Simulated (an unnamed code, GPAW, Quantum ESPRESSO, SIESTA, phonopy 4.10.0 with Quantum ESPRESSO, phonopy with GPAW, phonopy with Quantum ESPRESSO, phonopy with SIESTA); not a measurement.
# NbN (P6_3/mmc): zone-centre modes from displaced atoms

Wanted: relaxed cell and Γ modes of NbN (P6_3/mmc), from more than one program.

Method: DFT LDA, scalar-relativistic, plane waves, JTH PAW pseudopotentials (first level), in Quantum ESPRESSO 7.5.

### 1. The starting structure

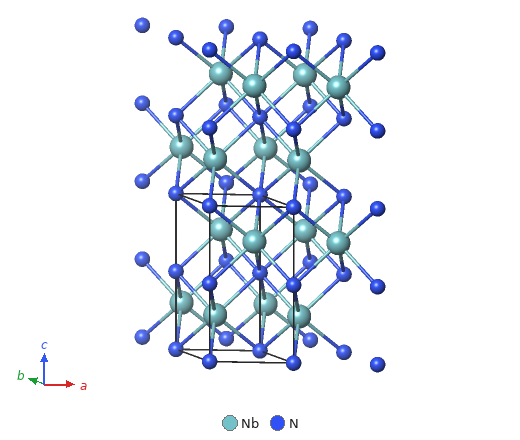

The cell as given, slightly off an axis (niobium teal, nitrogen blue). 2×2×2 cells are drawn. Bonds to atoms that aren't drawn are left out. Some periodic images of atoms are drawn too.

Structure file:

```cif
data_structure
_symmetry_space_group_name_H-M 'P6_3/mmc'
_symmetry_Int_Tables_number 194
_cell_length_a 2.9670
_cell_length_b 2.9670
_cell_length_c 5.5380
_cell_angle_alpha 90.000
_cell_angle_beta 90.000
_cell_angle_gamma 120.000
_cell_volume 42.22
loop_
_atom_site_label
_atom_site_type_symbol
_atom_site_symmetry_multiplicity
_atom_site_Wyckoff_symbol
_atom_site_fract_x
_atom_site_fract_y
_atom_site_fract_z
_atom_site_occupancy
Nb1 Nb 2 c 0.33333 0.66667 0.25000 1
N1 N 2 a 0.00000 0.00000 0.00000 1
```

### 2. A first look

A cheap run with smearing and empty bands tells whether the crystal has a gap, which sets the smearing width and the k meshes later on.

This step: DFT LDA, scalar-relativistic, plane waves, PAW; PAW set soft_1 (unnamed code).

Input file input.yaml:

```yaml
crystal:
  lattice:
    - [2.967, 0.0, 0.0]
    - [-1.4835, 2.569497373, 0.0]
    - [0.0, 0.0, 5.538]
  atoms:
    - { symbol: Nb, position: [0.3333333333, 0.6666666667, 0.25] }
    - { symbol: Nb, position: [0.6666666667, 0.3333333333, 0.75] }
    - { symbol: "N", position: [0.0, 0.0, 0.0] }
    - { symbol: "N", position: [0.0, 0.0, 0.5] }
kpoints:
  mp_grid: { grid: [9, 9, 4] }
hamiltonian:
  xc: lda
  pseudopotentials: { kind: paw, paw: { folder: soft_1 }, xc_functional: pbe }
scf:
  occupations: { method: gaussian, width: 0.1 }
output:
  forces: true
  stress: true
  eigenvalues: true
```

The run is started by

```bash
dft run input.yaml --threads 4 --pin off --max-ram 9216MiB --backend cpu --events-out ev --progress --plain --runs-dir out
```

Numbers of over 12 decimals in the logs are rounded to 6 here.

The program printed:

```text
Engine: dft, aarch64-unknown-linux-gnu
Pseudopotentials: kind: paw
Pseudopotential: Nb, paw, valence charge 13, recommended cutoff 420 eV (normal), soft_1/Nb.paw
Pseudopotential: N, paw, valence charge 5, recommended cutoff 420 eV (normal), soft_1/N.paw
Functional definition: SPW92
  exchange = slater_x
  correlation = pw_c
Crystal: 4 atoms, lattice volume = 42.220 Å³
Basis set: ecut = 420 eV, 823 PW (Γ)
Bands: 22, of which v1, the nominal top of the filled ones, is band 18 counted from 1 (17 counted from 0)
Symmetry: 24 space group operations
Space group: P63/mmc (ITA 194), of the structure as read, at distance tolerance 3.5e-5 Å
k-points: 36 of 324
Non-local potential: Nb, projectors of the file, l = 0: 3, l = 1: 2, l = 2: 2, l = 3: 1
Non-local potential: N, projectors of the file, l = 0: 2, l = 1: 2, l = 2: 1
PAW form: soft (Blöchl's): semilocal exchange-correlation on the pseudo side does not see the compensation charge
[...]
E_closure    = -0.000000  (closes the sum)
  Σ components = -9638.458166   (vs F -9638.458166, Δ=0.00e0)
--- Forces (eV/Å), atoms counted from 1 ---
  atom   1  Nb     0.00000000     0.00000000     0.00000000
  atom   2  Nb     0.00000000    -0.00000000     0.00000000
  atom   3  N      0.00000000     0.00000000     0.00000000
  atom   4  N     -0.00000000     0.00000000     0.00000000
  max |Σ_I F_I| component: 1.31e-31 eV/Å
--- Stress (GPa, compression-positive) ---
       -9.071857      -0.000000       0.000000
        0.000000      -9.071857       0.000000
        0.000000       0.000000     -10.180669
  P = ⅓ Tr σ = -9.4415 GPa (-94.415 kbar)
--- Band table (eV; the first three rows and the last of 36) ---
  k-point 0: bands = [... 14 lower, 15.9103, 17.1117, 17.2665, 18.9365, 18.9365, 20.2955, 20.2955, 20.6762]
  k-point 1: bands = [... 14 lower, 15.5914, 15.5914, 18.8214, 19.5688, 19.5688, 20.5564, 20.6165, 20.6165]
  k-point 2: bands = [... 14 lower, 15.1269, 15.1269, 19.9857, 19.9857, 20.6615, 20.6615, 20.6615, 20.6615]
  k-point 35: bands = [... 14 lower, 15.0775, 15.0775, 19.3824, 19.3824, 21.7526, 21.7526, 23.4295, 23.4295]
[key lines of the parts left out:]
SCF converged after 8 iterations
Free energy (F): -9638.458166 eV
Fermi energy:    20.013881 eV
```

Run time: 0.7 s. Hardware: 4 threads of Arm Neoverse V1, shared host; peak memory 0.31 GiB; 2.2 s of CPU time.

Worked out from the results:

* pressure: -9.441 GPa
* volume per atom: 10.56 Å³
* gap on the k-mesh: 0 eV

No gap opens on this mesh, so smearing is kept; the start stands at -9.4 GPa.

### 3. Relaxing the cell, Quantum ESPRESSO LDA

A level has its own equilibrium cell, which is sought here; levels that aren't relaxed below take the first one's cell. Plane waves with JTH PAW potentials: the basis doesn't move with the atoms and converges with the cutoff.

This step: DFT LDA, scalar-relativistic, plane waves, JTH PAW pseudopotentials (Quantum ESPRESSO 7.5).

Input file relax.py:

```python
import os
import numpy as np
from ase.io import read, write
from ase.calculators.espresso import Espresso, EspressoProfile
from ase.constraints import FixSymmetry
from ase.optimize import BFGS
from ase.filters import FrechetCellFilter

def calculator(label):
    return Espresso(profile=EspressoProfile(command='mpirun -n 4 pw.x -nk 4', pseudo_dir=os.path.abspath('pseudo')), directory=label,
                    pseudopotentials={'Nb': 'Nb.upf', 'N': 'N.upf'}, kpts=(18, 18, 8),
                    input_data=dict(ecutwfc=68.0, ecutrho=340.0, occupations='smearing', smearing='fd', degauss=0.00735, conv_thr=1e-10,
                                    mixing_beta=0.7, electron_maxstep=200, tprnfor=True, tstress=True))

atoms = read('POSCAR')
atoms.set_constraint(FixSymmetry(atoms, symprec=1e-3))
atoms.calc = calculator('relax')
opt = BFGS(FrechetCellFilter(atoms), trajectory='relax.traj')
if not opt.run(fmax=0.002, steps=80):
    raise RuntimeError('relaxation not converged')
print('cell', atoms.cell.cellpar().round(4), 'volume per atom', round(atoms.get_volume() / len(atoms), 4))
```

Input file POSCAR:

```
Nb N 
 1.0000000000000000
     2.9670000000000001    0.0000000000000000    0.0000000000000000
    -1.4835000000000000    2.5694973729999999    0.0000000000000000
     0.0000000000000000    0.0000000000000000    5.5380000000000003
 Nb  N  
   2   2
Direct
  0.3333333333000000  0.6666666667000000  0.2500000000000000
  0.6666666667000000  0.3333333333000000  0.7500000000000000
  0.0000000000000000  0.0000000000000000  0.0000000000000000
  0.0000000000000000  0.0000000000000000  0.4999999999999999
```

The run is started by

```bash
python relax.py
```

The program printed:

```text
[clock times left out]
Step          Energy          fmax
BFGS:    0    -9625.704172        0.741267
BFGS:    1    -9625.720509        0.579072
BFGS:    2    -9625.742633        0.038527
BFGS:    3    -9625.742755        0.030143
BFGS:    4    -9625.742805        0.030414
BFGS:    5    -9625.742871        0.016428
BFGS:    6    -9625.742867        0.004657
BFGS:    7    -9625.742856        0.000640
cell [  2.9412   2.9412   5.4697  90.      90.     120.    ] volume per atom 10.2442
```

Hardware: 4 MPI ranks.

Relaxation path:

| step | energy less that of the first step (eV) | volume (Å³) |
| --- | --- | --- |
| 1 | 0.0000 | 42.22 |
| 2 | -0.0163 | 41.92 |
| 3 | -0.0385 | 40.94 |
| 4 | -0.0386 | 40.97 |
| 5 | -0.0386 | 40.98 |
| 6 | -0.0387 | 40.99 |
| 7 | -0.0387 | 40.98 |
| 8 | -0.0387 | 40.98 |

| conventional cell, symmetrised | before | after | change |
| --- | --- | --- | --- |
| a (Å) | 2.967 | 2.941 | -0.9 % |
| b (Å) | 2.967 | 2.941 | -0.9 % |
| c (Å) | 5.538 | 5.470 | -1.2 % |
| volume (Å³/atom) | 10.56 | 10.24 | -2.9 % |

Final coordinates:

```cif
data_structure
_symmetry_space_group_name_H-M 'P 1'
_symmetry_Int_Tables_number 1
_cell_length_a 2.9412
_cell_length_b 2.9412
_cell_length_c 5.4697
_cell_angle_alpha 90.000
_cell_angle_beta 90.000
_cell_angle_gamma 120.000
_cell_volume 40.98
loop_
_atom_site_label
_atom_site_type_symbol
_atom_site_fract_x
_atom_site_fract_y
_atom_site_fract_z
_atom_site_occupancy
Nb1 Nb 0.33333 0.66667 0.25000 1
Nb2 Nb 0.66667 0.33333 0.75000 1
N3 N 0.00000 0.00000 0.00000 1
N4 N 0.00000 0.00000 0.50000 1
```

Worked out from the results:

- volume per atom: 10.24 Å³

The cutoff is raised for this step, since the stress converges more slowly than the forces and a low one would shrink the cell.

### 4. Displaced cells, Quantum ESPRESSO LDA (own cell)

At the zone centre all cells move alike, so single atoms of the unit cell are moved, by 0.02 Å along the few directions that symmetry leaves unlike.

Input file forces.py:

```python
import os
import numpy as np
from ase.io import read, write
from ase.calculators.espresso import Espresso, EspressoProfile
from glob import glob

def calculator(label):
    return Espresso(profile=EspressoProfile(command='mpirun -n 4 pw.x -nk 4', pseudo_dir=os.path.abspath('pseudo')), directory=label,
                    pseudopotentials={'Nb': 'Nb.upf', 'N': 'N.upf'}, kpts=(18, 18, 8),
                    input_data=dict(ecutwfc=50.0, ecutrho=250.0, occupations='smearing', smearing='fd', degauss=0.00735, conv_thr=1e-10,
                                    mixing_beta=0.7, electron_maxstep=200, tprnfor=True, tstress=False))

forces = []
for name in sorted(glob('POSCAR-*')):
    atoms = read(name, format='vasp')
    atoms.calc = calculator(name.replace('POSCAR', 'disp'))
    forces.append(atoms.get_forces())
    print(name, 'energy', round(atoms.get_potential_energy(), 6), 'eV  largest force', round(float(abs(forces[-1]).max()), 5), 'eV/A', flush=True)
np.save('forces.npy', np.array(forces))
```

Input file POSCAR:

```
Nb N 
 1.0000000000000000
     2.9411801094077759    0.0000000000000000    0.0000000000000000
    -1.4705900797038876    2.5471366774188722    0.0000000000000000
     0.0000000000000000    0.0000000000000000    5.4696887000000007
 Nb  N  
   2   2
Direct
  0.3333333333333333  0.6666666666666666  0.2500000000000000
  0.6666666666666666  0.3333333333333333  0.7500000000000001
  0.0000000000000000  0.0000000000000000  0.0000000000000000
  0.0000000000000000  0.0000000000000000  0.5000000000000000
```

Input file displace.py:

```python
import phonopy
from phonopy.interface.calculator import read_crystal_structure, write_supercells_with_displacements

cell, info = read_crystal_structure('POSCAR', interface_mode='vasp')
ph = phonopy.Phonopy(cell, supercell_matrix=[1, 1, 1], primitive_matrix='P')
ph.generate_displacements(distance=0.02)
write_supercells_with_displacements('vasp', ph.supercell, ph.supercells_with_displacements)
ph.save('phonopy_disp.yaml')
print(len(ph.supercells_with_displacements), 'displaced supercells of', len(ph.supercell), 'atoms')
```

The run is started by

```bash
python displace.py
python forces.py
```

The program printed:

```text
POSCAR-001 energy -9625.719209 eV  largest force 0.53124 eV/A
POSCAR-002 energy -9625.720568 eV  largest force 0.37258 eV/A
```

The largest force components lie between 0.37 and 0.53 eV/Å. The forces are taken at 50 Ry, well under the cutoff of the relaxation, so they carry a larger basis error.

### 5. Force constants by phonopy, Quantum ESPRESSO LDA (own cell)

Forces over shifts give the constants, symmetry fills in the rest, and the drift of the forces is removed so that the acoustic modes vanish at Γ.

Input file phonons.py:

```python
import numpy as np
import phonopy

ph = phonopy.load('phonopy_disp.yaml', produce_fc=False, is_nac=False)
f = np.load('forces.npy')
ph.forces = f - f.mean(axis=1, keepdims=True)
ph.produce_force_constants()
ph.symmetrize_force_constants()
ph.run_qpoints([[0, 0, 0]])
print('THz', np.round(ph.qpoints.frequencies[0], 3))
ph.set_irreps([0, 0, 0], degeneracy_tolerance=0.05)
ph.show_irreps()
```

The run is started by

```bash
python phonons.py
```

The program printed:

```text
THz [-0.    -0.     0.     5.488  5.488 10.45  14.188 14.188 15.122 15.122
 19.435 20.245]

-------------------------------
  Irreducible representations
-------------------------------
q-point: [0. 0. 0.]
Point group: 6/mmm
Point group at q-point: 6/mmm

Original rotation matrices:

     1         2         3         4         5         6
 --------  --------  --------  --------  --------  --------
  1  0  0  -1  0  0   1 -1  0  -1  1  0   0 -1  0   0  1  0
  0  1  0   0 -1  0   1  0  0  -1  0  0   1 -1  0  -1  1  0
  0  0  1   0  0 -1   0  0  1   0  0 -1   0  0  1   0  0 -1

     7         8         9        10        11        12
 --------  --------  --------  --------  --------  --------
 -1  0  0   1  0  0  -1  1  0   1 -1  0   0  1  0   0 -1  0
  0 -1  0   0  1  0  -1  0  0   1  0  0  -1  1  0   1 -1  0
  0  0  1   0  0 -1   0  0  1   0  0 -1   0  0  1   0  0 -1

    13        14        15        16        17        18
 --------  --------  --------  --------  --------  --------
  0 -1  0   0  1  0  -1  0  0   1  0  0  -1  1  0   1 -1  0
 -1  0  0   1  0  0  -1  1  0   1 -1  0   0  1  0   0 -1  0
  0  0 -1   0  0  1   0  0 -1   0  0  1   0  0 -1   0  0  1

    19        20        21        22        23        24
 --------  --------  --------  --------  --------  --------
  0  1  0   0 -1  0   1  0  0  -1  0  0   1 -1  0  -1  1  0
  1  0  0  -1  0  0   1 -1  0  -1  1  0   0 -1  0   0  1  0
  0  0 -1   0  0  1   0  0 -1   0  0  1   0  0 -1   0  0  1

Transformation matrix:

 1.000  0.000  0.000
 0.000  1.000  0.000
 0.000  0.000  1.000

Rotation matrices after transformation matrix:

     E         i        C6        S3        C3        S6
 --------  --------  --------  --------  --------  --------
  1  0  0  -1  0  0   1 -1  0  -1  1  0   0 -1  0   0  1  0
  0  1  0   0 -1  0   1  0  0  -1  0  0   1 -1  0  -1  1  0
  0  0  1   0  0 -1   0  0  1   0  0 -1   0  0  1   0  0 -1

    C2        sgh       C3        S6        C6        S3
 --------  --------  --------  --------  --------  --------
 -1  0  0   1  0  0  -1  1  0   1 -1  0   0  1  0   0 -1  0
  0 -1  0   0  1  0  -1  0  0   1  0  0  -1  1  0   1 -1  0
  0  0  1   0  0 -1   0  0  1   0  0 -1   0  0  1   0  0 -1

   C2''       sgv       C2'       sgd      C2''       sgv
 --------  --------  --------  --------  --------  --------
  0 -1  0   0  1  0  -1  0  0   1  0  0  -1  1  0   1 -1  0
 -1  0  0   1  0  0  -1  1  0   1 -1  0   0  1  0   0 -1  0
  0  0 -1   0  0  1   0  0 -1   0  0  1   0  0 -1   0  0  1

    C2'       sgd      C2''       sgv       C2'       sgd
 --------  --------  --------  --------  --------  --------
  0  1  0   0 -1  0   1  0  0  -1  0  0   1 -1  0  -1  1  0
  1  0  0  -1  0  0   1 -1  0  -1  1  0   0 -1  0   0  1  0
  0  0 -1   0  0  1   0  0 -1   0  0  1   0  0 -1   0  0  1

Character table:

  1 (  -0.000): Not found. Try adjusting tolerance value in IRREPS.
    ( 3,   0.0) ( 3, 180.0) ( 2,   0.0) ( 2, 180.0) ( 0,   0.0) ( 0,   0.0)
    ( 1, 180.0) ( 1,   0.0) ( 0,   0.0) ( 0,   0.0) ( 2,   0.0) ( 2, 180.0)
    ( 1, 180.0) ( 1,   0.0) ( 1, 180.0) ( 1,   0.0) ( 1, 180.0) ( 1,   0.0)
    ( 1, 180.0) ( 1,   0.0) ( 1, 180.0) ( 1,   0.0) ( 1, 180.0) ( 1,   0.0)

  4 (   5.488): E2g
    ( 2,   0.0) ( 2,   0.0) ( 1, 180.0) ( 1, 180.0) ( 1, 180.0) ( 1, 180.0)
    ( 2,   0.0) ( 2,   0.0) ( 1, 180.0) ( 1, 180.0) ( 1, 180.0) ( 1, 180.0)
    ( 0,   0.0) ( 0,   0.0) ( 0,   0.0) ( 0,   0.0) ( 0,   0.0) ( 0,   0.0)
    ( 0,   0.0) ( 0,   0.0) ( 0,   0.0) ( 0,   0.0) ( 0,   0.0) ( 0,   0.0)

  6 (  10.450): B1g
    ( 1,   0.0) ( 1,   0.0) ( 1, 180.0) ( 1, 180.0) ( 1,   0.0) ( 1,   0.0)
    ( 1, 180.0) ( 1, 180.0) ( 1,   0.0) ( 1,   0.0) ( 1, 180.0) ( 1, 180.0)
    ( 1, 180.0) ( 1, 180.0) ( 1,   0.0) ( 1,   0.0) ( 1, 180.0) ( 1, 180.0)
    ( 1,   0.0) ( 1,   0.0) ( 1, 180.0) ( 1, 180.0) ( 1,   0.0) ( 1,   0.0)

  7 (  14.188): E1u
    ( 2,   0.0) ( 2, 180.0) ( 1,   0.0) ( 1, 180.0) ( 1, 180.0) ( 1,   0.0)
    ( 2, 180.0) ( 2,   0.0) ( 1, 180.0) ( 1,   0.0) ( 1,   0.0) ( 1, 180.0)
    ( 0,   0.0) ( 0,   0.0) ( 0,   0.0) ( 0,   0.0) ( 0,   0.0) ( 0,   0.0)
    ( 0,   0.0) ( 0,   0.0) ( 0,   0.0) ( 0,   0.0) ( 0,   0.0) ( 0,   0.0)

  9 (  15.122): E2u
[...]
11 (  19.435): A2u
    ( 1,   0.0) ( 1, 180.0) ( 1,   0.0) ( 1, 180.0) ( 1,   0.0) ( 1, 180.0)
    ( 1,   0.0) ( 1, 180.0) ( 1,   0.0) ( 1, 180.0) ( 1,   0.0) ( 1, 180.0)
    ( 1, 180.0) ( 1,   0.0) ( 1, 180.0) ( 1,   0.0) ( 1, 180.0) ( 1,   0.0)
    ( 1, 180.0) ( 1,   0.0) ( 1, 180.0) ( 1,   0.0) ( 1, 180.0) ( 1,   0.0)

 12 (  20.245): B2u
    ( 1,   0.0) ( 1, 180.0) ( 1, 180.0) ( 1,   0.0) ( 1,   0.0) ( 1, 180.0)
    ( 1, 180.0) ( 1,   0.0) ( 1,   0.0) ( 1, 180.0) ( 1, 180.0) ( 1,   0.0)
    ( 1,   0.0) ( 1, 180.0) ( 1, 180.0) ( 1,   0.0) ( 1,   0.0) ( 1, 180.0)
    ( 1, 180.0) ( 1,   0.0) ( 1,   0.0) ( 1, 180.0) ( 1, 180.0) ( 1,   0.0)
```

Worked out from the results:

| Property | Result |
| --- | --- |
| highest optical zone-centre mode (no LO-TO term) | 675.3 cm⁻¹ |
| lowest optical zone-centre mode | 183.1 cm⁻¹ |

No LO-TO term; unit eigenvectors of the mass-weighted matrix. Modes at Γ, with each element's share of the kinetic energy:

| mode | frequency (cm⁻¹) | Nb % | N % |
| --- | --- | --- | --- |
| 1 | 0.0 | 87 | 13 |
| 2 | 0.0 | 87 | 13 |
| 3 | 0.0 | 87 | 13 |
| 4 | 183.1 | 100 | 0 |
| 5 | 183.1 | 100 | 0 |
| 6 | 348.6 | 100 | 0 |
| 7 | 473.2 | 13 | 87 |
| 8 | 473.2 | 13 | 87 |
| 9 | 504.4 | 0 | 100 |
| 10 | 504.4 | 0 | 100 |
| 11 | 648.3 | 13 | 87 |
| 12 | 675.3 | 0 | 100 |

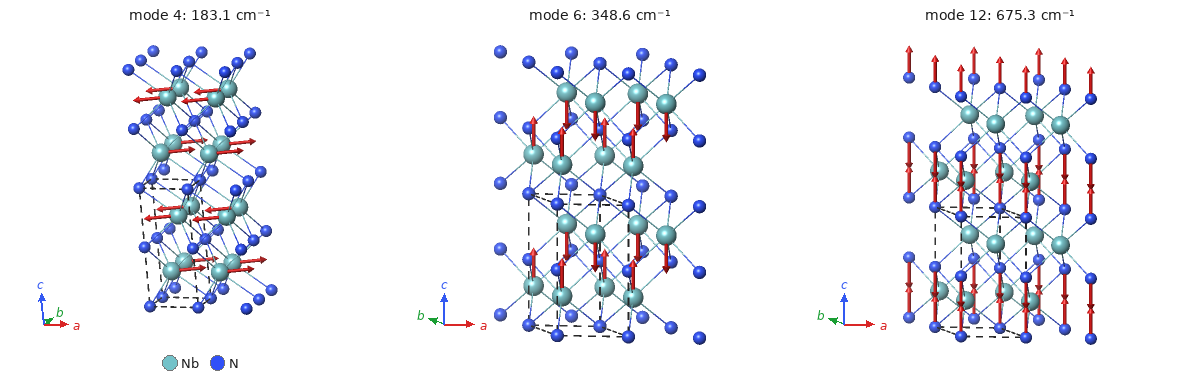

Displacement patterns of modes 4, 6 and 12 at Γ; arrows are exaggerated. Bonds to atoms that aren't drawn are left out. 2×2×2 cells are drawn. Some periodic images of atoms are drawn too.

The lowest optical mode at Γ lies at 183 cm⁻¹.

### 6. Relaxing the cell, GPAW LDA

A level has its own equilibrium cell, which is sought here; levels that aren't relaxed below take the first one's cell. Plane waves don't move with the atoms and converge with the cutoff; the PAW setups add fixed atomic parts.

This step: DFT LDA, scalar-relativistic, plane waves, GPAW PAW setups (GPAW 26.7.0).

Input file relax.py:

```python
import os
import numpy as np
from ase.io import read, write
from gpaw import GPAW, PW, FermiDirac
from ase.constraints import FixSymmetry
from ase.optimize import BFGS
from ase.filters import FrechetCellFilter

def calculator(label):
    return GPAW(mode=PW(850), xc='LDA', kpts={'size': (18, 18, 8), 'gamma': True}, occupations=FermiDirac(0.1),
                convergence={'forces': 1e-4, 'density': 1e-7}, maxiter=200, txt=label + '.txt')

atoms = read('POSCAR')
atoms.set_constraint(FixSymmetry(atoms, symprec=1e-3))
atoms.calc = calculator('relax')
opt = BFGS(FrechetCellFilter(atoms), trajectory='relax.traj')
if not opt.run(fmax=0.002, steps=80):
    raise RuntimeError('relaxation not converged')
print('cell', atoms.cell.cellpar().round(4), 'volume per atom', round(atoms.get_volume() / len(atoms), 4))
```

POSCAR is that of step 4.

The run is started by

```bash
mpirun -n 4 gpaw python relax.py
```

The program printed:

```text
[clock times left out]
Step          Energy          fmax
BFGS:    0      -47.019947        0.218033
BFGS:    1      -47.021351        0.167323
BFGS:    2      -47.022885        0.004799
BFGS:    3      -47.022892        0.005209
BFGS:    4      -47.022899        0.004717
BFGS:    5      -47.022900        0.002358
BFGS:    6      -47.022895        0.000455
cell [  2.9329   2.9329   5.451   90.      90.     120.    ] volume per atom 10.1518
cell [  2.9329   2.9329   5.451   90.      90.     120.    ] volume per atom 10.1518
cell [  2.9329   2.9329   5.451   90.      90.     120.    ] volume per atom 10.1518
cell [  2.9329   2.9329   5.451   90.      90.     120.    ] volume per atom 10.1518
```

Step by step:

| step | energy less that of the first step (eV) | volume (Å³) |
| --- | --- | --- |
| 1 | 0.0000 | 40.98 |
| 2 | -0.0014 | 40.89 |
| 3 | -0.0029 | 40.60 |
| 4 | -0.0029 | 40.61 |
| 5 | -0.0030 | 40.61 |
| 6 | -0.0030 | 40.61 |
| 7 | -0.0029 | 40.61 |

| conventional cell, symmetrised | before | after | change |
| --- | --- | --- | --- |
| a (Å) | 2.941 | 2.933 | -0.3 % |
| b (Å) | 2.941 | 2.933 | -0.3 % |
| c (Å) | 5.470 | 5.451 | -0.3 % |
| volume (Å³/atom) | 10.24 | 10.15 | -0.9 % |

Final coordinates:

```xyz
4
Lattice="2.9329 0.0000 0.0000 -1.4665 2.5400 0.0000 0.0000 0.0000 5.4510" Properties=species:S:1:pos:R:3 pbc="T T T"
Nb    0.0000    1.6933    1.3627
Nb    1.4665    0.8467    4.0882
N     0.0000    0.0000    0.0000
N     0.0000    0.0000    2.7255
```

Worked out from the results:

```
volume per atom : 10.15 Å³
```

Its volume is 0.9 % below that of the first level. The cutoff is raised for this step, since the stress converges more slowly than the forces and a low one would shrink the cell.

(Part 1 of 2 ends here.)

[Host names and launcher messages were left out of these logs when they were recorded.]

[Logs are printed without paths, hosts, clocks, repeated set-up lines and the standing remarks that a program may print on its own settings, such as how far it seeks lower states.]

[Hosts, paths, dates, database ids (printed as entryN), source tags and the programs' standing remarks are cut or masked in the printed files.]
